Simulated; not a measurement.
**Geometry relaxation of ZrGa$_{8}$As$_{8}$Cl$_{4}$ (part 1 of 6)**

System: ZrGa$_{8}$As$_{8}$Cl$_{4}$ (slab, 21 atoms in the cell).
Method: DFT PBE+D3(BJ), scalar-relativistic, plane waves, PAW, no spin polarisation.

The structure derives from an entry of the Crystallography Open Database. The input holds or restrains some coordinates. Forces given for the steps count only the free coordinates. It belongs to a series of runs on one base structure; here: 1 ZrCl4 a cell, tilted, over a hollow As-Ga site. Figures and captions count atoms from 1; the log counts them from 0 in places.

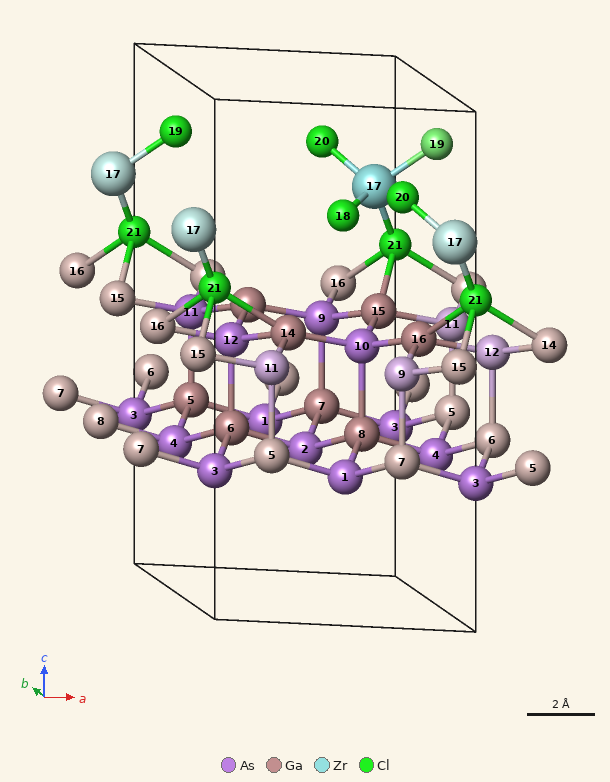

The structure as given in the input (ball-and-stick view of the cell of the calculation, with the vacuum cut short, seen slightly off an axis; neighbours outside the cell are drawn fainter; atoms are numbered from 1 in the order of the input). An atom can appear more than once, as a periodic image.

### Input file
```yaml
crystal:
  lattice:
    - [8.0267120191, 0.0, 0.0]
    - [-4.0133560095, 6.9513365174, 0.0]
    - [0.0, 0.0, 25.4660143248]
  atoms:
    - { symbol: As, position: [0.5, 0.0, 0.3141441726] }
    - { symbol: As, position: [0.5, 0.5, 0.3141441726] }
    - { symbol: As, position: [0.0, 0.0, 0.3141441726] }
    - { symbol: As, position: [0.0, 0.5, 0.3141441726] }
    - { symbol: Ga, position: [0.1666666667, 0.8333333333, 0.3463134338] }
    - { symbol: Ga, position: [0.1666666667, 0.3333333333, 0.3463134338] }
    - { symbol: Ga, position: [0.6666666667, 0.8333333333, 0.3463134338] }
    - { symbol: Ga, position: [0.6666666667, 0.3333333333, 0.3463134338] }
    - { symbol: As, position: [0.6666666667, 0.8333333333, 0.4524103512] }
    - { symbol: As, position: [0.6666666667, 0.3333333333, 0.4524103512] }
    - { symbol: As, position: [0.1666666667, 0.8333333333, 0.4524103512] }
    - { symbol: As, position: [0.1666666667, 0.3333333333, 0.4524103512] }
    - { symbol: Ga, position: [0.3333333333, 0.6666666667, 0.4747381928] }
    - { symbol: Ga, position: [0.3333333333, 0.1666666667, 0.4747381928] }
    - { symbol: Ga, position: [0.8333333333, 0.6666666667, 0.4747381928] }
    - { symbol: Ga, position: [0.8333333333, 0.1666666667, 0.4747381928] }
    - { symbol: Zr, position: [-0.1292104324, -0.1593725823, 0.6141750106] }
    - { symbol: Cl, position: [-0.3484826028, -0.4819954276, 0.5973840046] }
    - { symbol: Cl, position: [0.1170396588, -0.1368449371, 0.667540252] }
    - { symbol: Cl, position: [-0.2853769123, -0.0186228411, 0.6565609131] }
    - { symbol: Cl, position: [0.0, 0.0, 0.5352109461] }
basis:
  ecutwfc: 420
kpoints:
  mp_grid: { grid: [2, 2, 1] }
hamiltonian:
  xc: pbe
  dispersion: d3bj
scf:
  occupations: { method: gaussian, width: 0.05 }
output:
  forces: true
  eigenvalues: true
  write_density: true
  write_potential: true
  elf: true
  volumetric_format: npy
relax:
  adjacent_minimum: "off"
  f_tol: 0.04
  max_steps: 100
  constraints: [{ sites: [0, 1, 2, 3, 4, 5, 6, 7] }]
efield:
  axis: 3
  dipole_correction: true
  ramp_width: 0.04
```

Launch command:
```bash
dft run input.yaml --threads 4 --pin off --max-ram 10240MiB --backend cpu --events-out ev --progress --plain --runs-dir out
```

### Log
```
Engine: dft, x86_64-unknown-linux-gnu
Pseudopotentials: kind: paw
Pseudopotential: As, paw, valence charge 15, recommended cutoff 420 eV (normal), As.paw
Pseudopotential: Ga, paw, valence charge 13, recommended cutoff 420 eV (normal), Ga.paw
Pseudopotential: Zr, paw, valence charge 12, recommended cutoff 420 eV (normal), Zr.paw
Pseudopotential: Cl, paw, valence charge 7, recommended cutoff 420 eV (normal), Cl.paw
Functional definition: PBE
  parameter kappa = 0.804
  parameter beta = 0.06672455060314922
  exchange = pbe_x(kappa = kappa, mu = beta*pi^2/3)
  correlation = pbe_c(beta = beta)
Crystal: 21 atoms, lattice volume = 1420.911 Å³
Basis set: ecut = 420 eV, 27907 PW (Γ), exchange–correlation on 108×108×360 points (8 copies of the dense FFT grid, shifted against one another)
Bands: 159, of which v1, the nominal top of the filled ones, is band 132 counted from 1 (131 counted from 0)
Symmetry: 1 space group operations
Space group: P1 (ITA 1), of the structure as read, at distance tolerance 1.1e-4 Å
k-points: 4
Non-local potential: As, projectors of the file, l = 0: 2, l = 1: 2, l = 2: 3, l = 3: 1
Non-local potential: Ga, projectors of the file, l = 0: 2, l = 1: 2, l = 2: 3, l = 3: 1
Non-local potential: Zr, projectors of the file, l = 0: 3, l = 1: 2, l = 2: 2, l = 3: 2
Non-local potential: Cl, projectors of the file, l = 0: 2, l = 1: 2, l = 2: 2
PAW form: soft (Blöchl's): semilocal exchange-correlation on the pseudo side does not see the compensation charge
PAW one-centre angular grid: As, 590 points (default); XC on 64 Gauss nodes
PAW one-centre angular grid: Ga, 590 points (default); XC on 64 Gauss nodes
PAW one-centre angular grid: Zr, 590 points (default); XC on 64 Gauss nodes
PAW one-centre angular grid: Cl, 110 points (default); XC on 64 Gauss nodes
Initial density: superposition of atomic densities (neutral atoms: chi_scale 0, normalization atom), corrected by the library's trained network
Initial wavefunctions: pseudopotential atomic-orbital guess
Functional: x = pbe(κ = 0.804, μ = 0.2195149727645171), c = pbe(β = 0.06672455060314922)
SCF iter   1: F=—  HF=-77626.230539 eV  |F-HF|=—  |Δ(HF+E_count)|=         —  Δρ=2.82e-3  dr2=2.73e0  ethr=1.77e-3  p=0.229 e·Å  D=2.91e-2 V/Å  ΔV_dip=-0.74 eV  dr2_dipole=1.12e0  V_vac-E_F(+/−)=4.51/5.25 eV  ⟨swp⟩=6.5  Hψ=2594  notcnv=0  defer=24
efield: sawtooth ramp at fractional position 0.9708 (placed from the atoms, in the widest stretch of the axis that holds none; the zero of the levels goes with the place), width 0.0400; the density the first Hamiltonian is built on has a dipole p = 0.229 e·Å; the dipole correction subtracts the counter field D = 2.91e-2 V/Å, which shifts the + side's vacuum level by -0.74 eV against the − side's; the planar-averaged density in the ramp window peaks in size at 2.3e-5 e/Å³
preconditioner: auto → Resta (q_TF=auto, 2.061 Å⁻¹)  ε∞=2.0  [insulator: Δε(μ)=0.259 eV  Ē_g=12.954 eV  σ=0.050 eV  W_gap=1.00  n_scr=226 (ndim 8)  ℏωp=13.1 eV  f_vac=0.612  D(μ)=0.02/eV (n_scr^D=0)  ε∞_Penn≈2.0  vacuum switching on, ρ_ref=1.2e-2 e/Å³]
SCF iter   2: F=—  HF=-77638.374055 eV  |F-HF|=—  |Δ(HF+E_count)|=    1.21e1  Δρ=5.61e-2  dr2=7.83e2  ethr=1.03e-3  p=1.366 e·Å  D=1.74e-1 V/Å  ΔV_dip=-4.43 eV  dr2_dipole=3.38e2  V_vac-E_F(+/−)=2.75/7.18 eV  ⟨swp⟩=3.0  Hψ=875  notcnv=0  defer=71  recentre
preconditioner: auto → LDOS  [metal: Δε(μ)=0.006 eV  Ē_g=12.649 eV  σ=0.050 eV  W_gap=0.07  n_scr=226 (ndim 8)  ℏωp=13.1 eV  f_vac=0.613  D(μ)=33.53/eV (n_scr^D=226)  β→1.0]
SCF iter   3: F=—  HF=-77626.184781 eV  |F-HF|=—  |Δ(HF+E_count)|=    1.22e1  Δρ=2.53e-3  dr2=2.26e0  ethr=1.03e-3  p=0.255 e·Å  D=3.25e-2 V/Å  ΔV_dip=-0.83 eV  dr2_dipole=9.35e-1  V_vac-E_F(+/−)=4.45/5.28 eV  ⟨swp⟩=3.0  Hψ=854  notcnv=0  defer=44
SCF iter   4: F=—  HF=-77626.103833 eV  |F-HF|=—  |Δ(HF+E_count)|=   8.09e-2  Δρ=2.07e-3  dr2=1.44e0  ethr=8.56e-4  p=0.310 e·Å  D=3.95e-2 V/Å  ΔV_dip=-1.01 eV  dr2_dipole=6.16e-1  V_vac-E_F(+/−)=4.32/5.33 eV  ⟨swp⟩=1.5  Hψ=737  notcnv=0  defer=43
SCF iter   5: F=—  HF=-77626.041317 eV  |F-HF|=—  |Δ(HF+E_count)|=   6.25e-2  Δρ=1.82e-3  dr2=2.47e-1  ethr=5.45e-4  p=0.437 e·Å  D=5.57e-2 V/Å  ΔV_dip=-1.42 eV  dr2_dipole=3.27e-3  V_vac-E_F(+/−)=3.94/5.36 eV  ⟨swp⟩=2.0  Hψ=626  notcnv=0  defer=54
SCF iter   6: F=—  HF=-77626.041233 eV  |F-HF|=—  |Δ(HF+E_count)|=   8.45e-5  Δρ=1.45e-3  dr2=5.80e-1  ethr=9.37e-5  p=0.415 e·Å  D=5.28e-2 V/Å  ΔV_dip=-1.34 eV  dr2_dipole=2.43e-1  V_vac-E_F(+/−)=4.02/5.36 eV  ⟨swp⟩=2.8  Hψ=775  notcnv=0  defer=63  recentre
SCF iter   7: F=—  HF=-77626.024729 eV  |F-HF|=—  |Δ(HF+E_count)|=   1.65e-2  Δρ=1.03e-3  dr2=2.14e-1  ethr=9.37e-5  p=0.442 e·Å  D=5.63e-2 V/Å  ΔV_dip=-1.43 eV  dr2_dipole=8.57e-2  V_vac-E_F(+/−)=3.95/5.38 eV  ⟨swp⟩=1.0  Hψ=573  notcnv=0  defer=63
SCF iter   8: F=—  HF=-77626.021497 eV  |F-HF|=—  |Δ(HF+E_count)|=   3.23e-3  Δρ=1.04e-3  dr2=2.63e-1  ethr=8.09e-5  p=0.453 e·Å  D=5.77e-2 V/Å  ΔV_dip=-1.47 eV  dr2_dipole=1.11e-1  V_vac-E_F(+/−)=3.92/5.39 eV  ⟨swp⟩=1.0  Hψ=573  notcnv=0  defer=63
SCF iter   9: F=—  HF=-77626.014509 eV  |F-HF|=—  |Δ(HF+E_count)|=   6.99e-3  Δρ=8.54e-4  dr2=1.64e-1  ethr=8.09e-5  p=0.466 e·Å  D=5.93e-2 V/Å  ΔV_dip=-1.51 eV  dr2_dipole=6.92e-2  V_vac-E_F(+/−)=3.88/5.39 eV  ⟨swp⟩=1.0  Hψ=573  notcnv=0  defer=63
SCF iter  10: F=—  HF=-77626.008670 eV  |F-HF|=—  |Δ(HF+E_count)|=   5.84e-3  Δρ=5.17e-4  dr2=5.33e-3  ethr=6.20e-5  p=0.488 e·Å  D=6.21e-2 V/Å  ΔV_dip=-1.58 eV  dr2_dipole=3.74e-4  V_vac-E_F(+/−)=3.81/5.39 eV  ⟨swp⟩=1.0  Hψ=573  notcnv=0  defer=63
SCF iter  11: F=—  HF=-77626.009822 eV  |F-HF|=—  |Δ(HF+E_count)|=   1.15e-3  Δρ=9.17e-4  dr2=1.18e-1  ethr=2.02e-6  p=0.497 e·Å  D=6.33e-2 V/Å  ΔV_dip=-1.61 eV  dr2_dipole=4.23e-2  V_vac-E_F(+/−)=3.80/5.41 eV  ⟨swp⟩=2.0  Hψ=1036  notcnv=0  defer=63
SCF iter  12: F=—  HF=-77626.011981 eV  |F-HF|=—  |Δ(HF+E_count)|=   2.16e-3  Δρ=7.96e-4  dr2=1.23e-1  ethr=2.02e-6  p=0.476 e·Å  D=6.06e-2 V/Å  ΔV_dip=-1.54 eV  dr2_dipole=5.09e-2  V_vac-E_F(+/−)=3.86/5.40 eV  ⟨swp⟩=1.8  Hψ=709  notcnv=0  defer=63
SCF iter  13: F=—  HF=-77626.008653 eV  |F-HF|=—  |Δ(HF+E_count)|=   3.33e-3  Δρ=2.94e-4  dr2=1.83e-2  ethr=2.02e-6  p=0.491 e·Å  D=6.26e-2 V/Å  ΔV_dip=-1.59 eV  dr2_dipole=7.41e-3  V_vac-E_F(+/−)=3.81/5.41 eV  ⟨swp⟩=1.8  Hψ=622  notcnv=0  defer=63
SCF iter  14: F=—  HF=-77626.008512 eV  |F-HF|=—  |Δ(HF+E_count)|=   1.41e-4  Δρ=3.02e-4  dr2=9.95e-3  ethr=2.02e-6  p=0.499 e·Å  D=6.36e-2 V/Å  ΔV_dip=-1.62 eV  dr2_dipole=3.29e-3  V_vac-E_F(+/−)=3.79/5.41 eV  ⟨swp⟩=1.0  Hψ=573  notcnv=0  defer=63
SCF iter  15: F=—  HF=-77626.008369 eV  |F-HF|=—  |Δ(HF+E_count)|=   1.43e-4  Δρ=9.84e-5  dr2=1.44e-3  ethr=2.02e-6  p=0.496 e·Å  D=6.32e-2 V/Å  ΔV_dip=-1.61 eV  dr2_dipole=5.83e-4  V_vac-E_F(+/−)=3.80/5.41 eV  ⟨swp⟩=1.0  Hψ=588  notcnv=0  defer=63
SCF iter  16: F=—  HF=-77626.008347 eV  |F-HF|=—  |Δ(HF+E_count)|=   2.23e-5  Δρ=3.69e-5  dr2=2.41e-4  ethr=5.44e-7  p=0.497 e·Å  D=6.33e-2 V/Å  ΔV_dip=-1.61 eV  dr2_dipole=1.01e-4  V_vac-E_F(+/−)=3.80/5.41 eV  ⟨swp⟩=1.0  Hψ=573  notcnv=0  defer=63
SCF iter  17: F=—  HF=-77626.008343 eV  |F-HF|=—  |Δ(HF+E_count)|=   3.64e-6  Δρ=1.84e-5  dr2=6.26e-5  ethr=9.14e-8  p=0.497 e·Å  D=6.33e-2 V/Å  ΔV_dip=-1.61 eV  dr2_dipole=2.79e-5  V_vac-E_F(+/−)=3.80/5.41 eV  ⟨swp⟩=1.0  Hψ=573  notcnv=0  defer=63
SCF iter  18: F=-77626.008323 eV  HF=-77626.008342 eV  |F-HF|=1.91e-5  |Δ(HF+E_count)|=   6.07e-7  Δρ=1.23e-5  dr2=1.54e-5  ethr=1.52e-8  p=0.498 e·Å  D=6.34e-2 V/Å  ΔV_dip=-1.61 eV  dr2_dipole=4.68e-6  V_vac-E_F(+/−)=3.80/5.41 eV  ⟨swp⟩=24.2  Hψ=6486  notcnv=0
SCF 1 converged in 18 iterations: F = -77626.008323 eV  dr2 = 1.54e-5
  greatest PAW one-centre occupation: 0.999 electrons in one spin orbital (limit 2), on the As atom at site 2 (counted from 0), in its partial waves of l = 2
relax step   1: F+E_penalty+E_count = -77626.00832325 eV  Δ(F+E_penalty+E_count) = +0.000e0 eV  max|allowed force component| = 1.711e0 eV/Å  Δτ_max = 0.0000 Å  (18 SCF iters, dr2 threshold 4.00e-5 eV, accepted)
Initial density: handed on by an earlier stage of this run
Initial wavefunctions: those handed on with the density
iter 1 solved again at ethr=8.97e-5 eV; its pass at ethr=3.10e-3 eV (dr2=2.37e-1 eV) is discarded
SCF iter   1: F=—  HF=-77626.500546 eV  |F-HF|=—  |Δ(HF+E_count)|=         —  Δρ=2.82e-3  dr2=2.07e-1  ethr=8.97e-5  p=0.498 e·Å  D=6.34e-2 V/Å  ΔV_dip=-1.61 eV  dr2_dipole=1.70e-2  V_vac-E_F(+/−)=3.78/5.40 eV  ⟨swp⟩=2.0  Hψ=2098  notcnv=0  defer=63
efield: sawtooth ramp at fractional position 0.9708 (handed on by an earlier solve), width 0.0400; the density the first Hamiltonian is built on has a dipole p = 0.498 e·Å; the dipole correction subtracts the counter field D = 6.34e-2 V/Å, which shifts the + side's vacuum level by -1.61 eV against the − side's; the planar-averaged density in the ramp window peaks in size at 6.2e-6 e/Å³
preconditioner: auto → LDOS  [insulator: Δε(μ)=0.057 eV  Ē_g=12.854 eV  σ=0.050 eV  W_gap=0.57  n_scr=226 (ndim 8)  ℏωp=13.1 eV  f_vac=0.613  D(μ)=21.44/eV (n_scr^D=108)  ε∞_Penn≈2.0  β→1.0]
SCF iter   2: F=—  HF=-77626.490350 eV  |F-HF|=—  |Δ(HF+E_count)|=   1.02e-2  Δρ=1.55e-3  dr2=1.58e-1  ethr=7.83e-5  p=0.521 e·Å  D=6.63e-2 V/Å  ΔV_dip=-1.69 eV  dr2_dipole=4.06e-2  V_vac-E_F(+/−)=3.73/5.41 eV  ⟨swp⟩=2.5  Hψ=984  notcnv=0  defer=63
SCF iter   3: F=—  HF=-77626.482828 eV  |F-HF|=—  |Δ(HF+E_count)|=   7.52e-3  Δρ=4.58e-4  dr2=9.87e-3  ethr=5.99e-5  p=0.518 e·Å  D=6.59e-2 V/Å  ΔV_dip=-1.68 eV  dr2_dipole=1.73e-4  V_vac-E_F(+/−)=3.73/5.41 eV  ⟨swp⟩=2.0  Hψ=982  notcnv=0  defer=63
SCF iter   4: F=—  HF=-77626.483033 eV  |F-HF|=—  |Δ(HF+E_count)|=   2.05e-4  Δρ=2.92e-4  dr2=4.75e-3  ethr=3.74e-6  p=0.520 e·Å  D=6.62e-2 V/Å  ΔV_dip=-1.69 eV  dr2_dipole=8.03e-4  V_vac-E_F(+/−)=3.72/5.40 eV  ⟨swp⟩=2.0  Hψ=934  notcnv=0  defer=63
SCF iter   5: F=—  HF=-77626.482885 eV  |F-HF|=—  |Δ(HF+E_count)|=   1.48e-4  Δρ=1.76e-4  dr2=1.33e-3  ethr=1.80e-6  p=0.521 e·Å  D=6.63e-2 V/Å  ΔV_dip=-1.69 eV  dr2_dipole=1.64e-4  V_vac-E_F(+/−)=3.71/5.40 eV  ⟨swp⟩=2.0  Hψ=898  notcnv=0  defer=63
SCF iter   6: F=—  HF=-77626.482811 eV  |F-HF|=—  |Δ(HF+E_count)|=   7.40e-5  Δρ=7.59e-5  dr2=2.39e-4  ethr=5.04e-7  p=0.522 e·Å  D=6.64e-2 V/Å  ΔV_dip=-1.69 eV  dr2_dipole=2.64e-5  V_vac-E_F(+/−)=3.71/5.40 eV  ⟨swp⟩=2.0  Hψ=796  notcnv=0  defer=63
SCF iter   7: F=-77626.482803 eV  HF=-77626.482822 eV  |F-HF|=1.88e-5  |Δ(HF+E_count)|=   1.08e-5  Δρ=3.80e-5  dr2=3.96e-5  ethr=3.79e-8  p=0.522 e·Å  D=6.65e-2 V/Å  ΔV_dip=-1.69 eV  dr2_dipole=4.94e-7  V_vac-E_F(+/−)=3.71/5.40 eV  ⟨swp⟩=21.2  Hψ=6268  notcnv=0
SCF 2 converged in 7 iterations: F = -77626.482803 eV  dr2 = 3.96e-5
[... from here on the iterations of each SCF are left out, up to the last one ...]
relax step   2: F+E_penalty+E_count = -77626.48280302 eV  Δ(F+E_penalty+E_count) = -4.745e-1 eV  max|allowed force component| = 7.715e-1 eV/Å  Δτ_max = 0.1949 Å  (7 SCF iters, dr2 threshold 1.00e-4 eV, accepted)
[... from here on the SCF iterations and repeated set-up lines of each step are left out, up to the last step ...]
SCF 3 converged in 9 iterations: F = -77626.725010 eV  dr2 = 1.90e-5
relax step   3: F+E_penalty+E_count = -77626.72501020 eV  Δ(F+E_penalty+E_count) = -2.422e-1 eV  max|allowed force component| = 4.115e-1 eV/Å  Δτ_max = 0.1949 Å  (9 SCF iters, dr2 threshold 3.72e-5 eV, accepted)
SCF 4 converged in 9 iterations: F = -77626.862995 eV  dr2 = 1.83e-5
relax step   4: F+E_penalty+E_count = -77626.86299504 eV  Δ(F+E_penalty+E_count) = -1.380e-1 eV  max|allowed force component| = 2.363e-1 eV/Å  Δτ_max = 0.1948 Å  (9 SCF iters, dr2 threshold 3.44e-5 eV, accepted)
SCF 5 converged in 9 iterations: F = -77626.967317 eV  dr2 = 8.64e-6
relax step   5: F+E_penalty+E_count = -77626.96731732 eV  Δ(F+E_penalty+E_count) = -1.043e-1 eV  max|allowed force component| = 1.677e-1 eV/Å  Δτ_max = 0.1951 Å  (9 SCF iters, dr2 threshold 1.59e-5 eV, accepted)
SCF 6 converged in 9 iterations: F = -77627.047517 eV  dr2 = 7.00e-6
relax step   6: F+E_penalty+E_count = -77627.04751706 eV  Δ(F+E_penalty+E_count) = -8.020e-2 eV  max|allowed force component| = 1.075e-1 eV/Å  Δτ_max = 0.2000 Å  (9 SCF iters, dr2 threshold 9.28e-6 eV, accepted)
SCF 7 converged in 9 iterations: F = -77627.097809 eV  dr2 = 1.42e-6
relax step   7: F+E_penalty+E_count = -77627.09780906 eV  Δ(F+E_penalty+E_count) = -5.029e-2 eV  max|allowed force component| = 1.060e-1 eV/Å  Δτ_max = 0.1958 Å  (9 SCF iters, dr2 threshold 4.75e-6 eV, accepted)
SCF 8 converged in 8 iterations: F = -77627.126060 eV  dr2 = 3.42e-6
relax step   8: F+E_penalty+E_count = -77627.12606004 eV  Δ(F+E_penalty+E_count) = -2.825e-2 eV  max|allowed force component| = 6.326e-2 eV/Å  Δτ_max = 0.2000 Å  (8 SCF iters, dr2 threshold 4.62e-6 eV, accepted)
SCF 9 converged in 11 iterations: F = -77627.140144 eV  dr2 = 4.56e-8
relax step   9: F+E_penalty+E_count = -77627.14014356 eV  Δ(F+E_penalty+E_count) = -1.408e-2 eV  max|allowed force component| = 1.235e-1 eV/Å  Δτ_max = 0.1978 Å  (11 SCF iters, accepted)
SCF 10 converged in 9 iterations: F = -77627.147098 eV  dr2 = 1.36e-6
relax step  10: F+E_penalty+E_count = -77627.14709818 eV  Δ(F+E_penalty+E_count) = -6.955e-3 eV  max|allowed force component| = 6.438e-2 eV/Å  Δτ_max = 0.1241 Å  (9 SCF iters, dr2 threshold 5.43e-6 eV, accepted)
SCF 11 converged in 11 iterations: F = -77627.154973 eV  dr2 = 4.87e-8
```

Run time: the PBE+D3(BJ) relaxation behind this (21 atoms in its input) took 9.4 min (wall time) on 4 threads of Intel Xeon Platinum 8488C (Sapphire Rapids), with a peak memory of 4.3 GiB. The host was shared with other jobs. The program was a development build.
